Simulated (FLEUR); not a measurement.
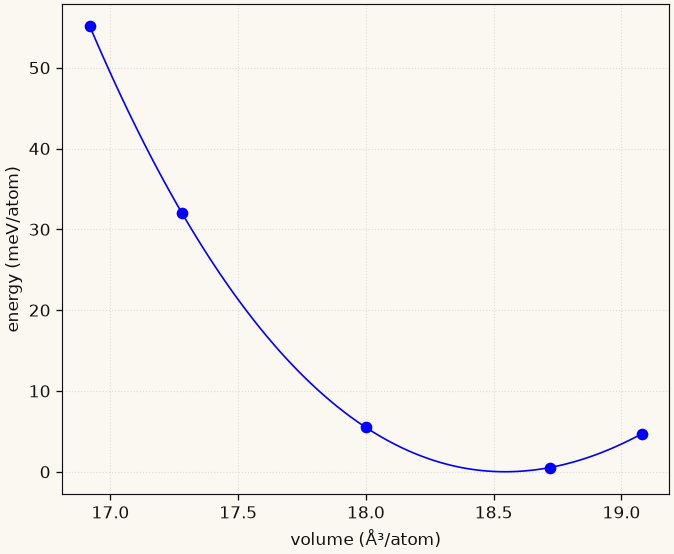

The plot gives the computed energy against volume for Al₂Au, space group Fm-3m (No. 225).

Cell as given: a = 4.243 Å, b = 4.243 Å, c = 4.243 Å, α = 60.00°, β = 60.00°, γ = 60.00°; 3 atoms.

Calculation (FLEUR MaX-R8.1 (later development tree)): all-electron LAPW DFT, no spin polarisation; energies at scaled volumes of the given cell, shape and fractions fixed, counted from the fit's minimum, third-order Birch-Murnaghan fit. Level: PBE.

```
         setting                          value
          k mesh                          8×8×8
     occupations                    Fermi–Dirac
  smearing width                        0.05 eV
      potentials                   all electron
program settings  basis FLAPW, kmax 4.73 1/bohr
```

How stiff is the solid, and where is its volume at rest?

Answer. A third-order Birch–Murnaghan fit gives V0 = 18.55 Å³/atom, B0 = 103 GPa and B′ = 5.0.

Note: spin-orbit coupling left out, heavy elements.
